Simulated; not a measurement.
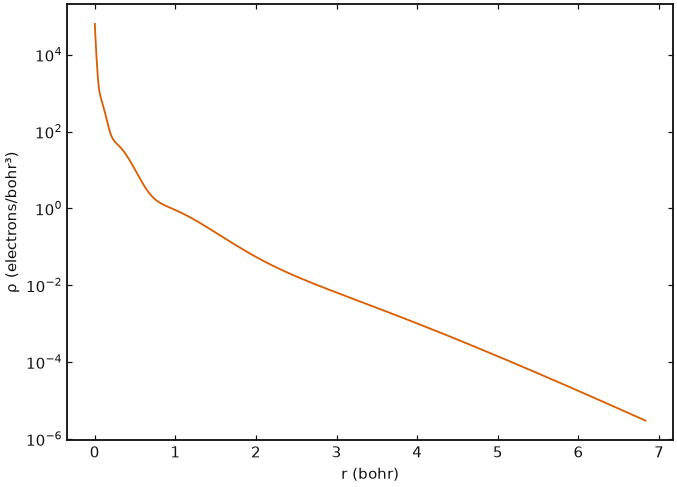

Fig. 1: The electron density ρ(r) on a logarithmic scale. The density falls from 64000 electrons/bohr³ at the inner end (r = 0.0012 bohr) to 0.001 at r = 4.01 bohr, a common measure of the size of an atom or ion. The highest occupied orbital, 5s (⟨r⟩ = 2.83 bohr, −19.5 eV), is also the most diffuse and sets the fall-off far out: over the last part drawn ln ρ falls by 2.1 per bohr, against 2√(−2ε) = 2.4 for the pure exponential. The steps in the slope mark the shells; the radial density has its minima at 0.050, 0.22 and 0.87 bohr.

# Atomic calculation for Mo²⁺

System: Mo²⁺ (Z = 42, 40 electrons) in the configuration [Kr] 4d3 5s1 (4d3/2: 3).
Method: Dirac Kohn-Sham, relativistic LDA (MacDonald-Vosko exchange, VWN5 correlation), spin-unpolarised, spherical densities, finite nucleus (the in-house radial solver).

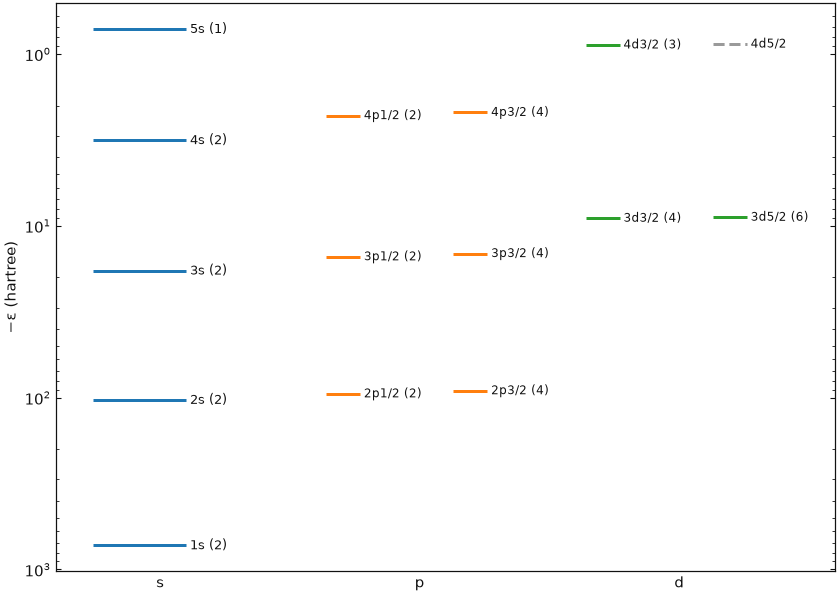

Fig. 2: The occupied levels and a few empty ones, on a logarithmic scale of binding energy, are drawn (occupations in brackets, the lower j at the left of each column, empty levels dashed). The highest occupied level is 5s at −0.717 hartree. The highest 5 occupied levels, from the top down, are 5s (−0.717 hartree), 4d3/2 (−0.886 hartree), 4p3/2 (−2.19 hartree), 4p1/2 (−2.29 hartree), 4s (−3.18 hartree). The lowest empty level drawn is 4d5/2 at −0.876 hartree, below the highest occupied one, so this filling isn't the aufbau one. Spin-orbit splittings: 4d 0.0101 hartree, 4p 0.0955 hartree, 3d 0.122 hartree, 3p 0.641 hartree. The order isn't aufbau: the empty 4d5/2 level lies under the highest occupied one.

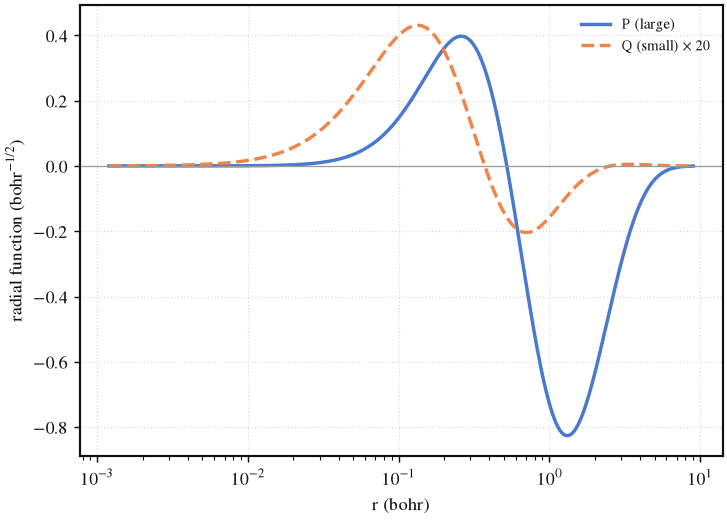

Fig. 3: The large and small radial components of one occupied spinor. It is 4d3/2. The spinor has κ = 2: the large component has l = 2 and 1 radial node (r = 0.523 bohr), the small one has l = 1. The small component carries 0.014 % of the norm; ⟨r⟩ = 1.66 bohr and the eigenvalue is −24.1 eV. The nodes of P give n − l − 1 and its extent picks the shell; Q has as many nodes as P for κ < 0 and one more for κ > 0.

These pictures come from the run below.

## The input
```
Z 42
configuration [Kr] 4d3 4d0 5s1
relativity Dirac
functional lda_x_rel,vwn5
spin unpolarised
j_filling energy
nucleus finite rms 4.4091 fm
c 137.035999084
```

Energies in input and log are in hartree, lengths in bohr (the nuclear radius in fm).

## Output
```
1s1/2   1   2.0000        -725.00824638
2s1/2   1   2.0000        -103.24114105
2p1/2   1   2.0000         -95.19802667
2p3/2   1   4.0000         -91.31439193
3s1/2   1   2.0000         -18.25686238
3p1/2   1   2.0000         -15.17571225
3p3/2   1   4.0000         -14.53498880
3d3/2   1   4.0000          -9.04418149
3d5/2   1   6.0000          -8.92226962
4s1/2   1   2.0000          -3.17773802
4p1/2   1   2.0000          -2.28648010
4p3/2   1   4.0000          -2.19099255
4d3/2   1   3.0000          -0.88572613
4d5/2   1   0.0000          -0.87565559
5s1/2   1   1.0000          -0.71661046
Etot -4039.24471989566
Ekin 4177.862657093197
Encl -9726.832242514258
Eh 1623.5584437146379
Exc -113.8335781892377
err 2.3000504419627834e-09
it 14
```

## Orbitals

```tsv
orbital	occupation	energy (eV)	⟨r⟩ (bohr)	outer maximum (bohr)
1s	2	−19728.5	0.03529	0.0230
2s	2	−2809.3	0.1538	0.130
2p1/2	2	−2590.5	0.1310	0.101
2p3/2	4	−2484.8	0.1356	0.105
3s	2	−496.795	0.4301	0.385
3p1/2	2	−412.952	0.4243	0.372
3p3/2	4	−395.517	0.4349	0.381
3d3/2	4	−246.105	0.4135	0.320
3d5/2	6	−242.787	0.4170	0.323
4s	2	−86.471	1.099	0.986
4p1/2	2	−62.218	1.197	1.05
4p3/2	4	−59.620	1.226	1.07
4d3/2	3	−24.102	1.656	1.32
4d5/2	0	−23.828	1.670	1.33
5s	1	−19.500	2.835	2.55
```

## Key numbers

- outcome: converged
- total energy: −4039.2447 hartree
- kinetic energy: 4177.8627 hartree
- electron–nucleus energy: −9726.8322 hartree
- Hartree energy: 1623.5584 hartree
- exchange–correlation energy: −113.833578 hartree
- radius at density 0.001 e/bohr³: 4.01 bohr
- SCF iterations: 14
- hardware: 1 CPU thread, shared host

The run behind this took 0.09 s (wall time) on one thread (processor not recorded).
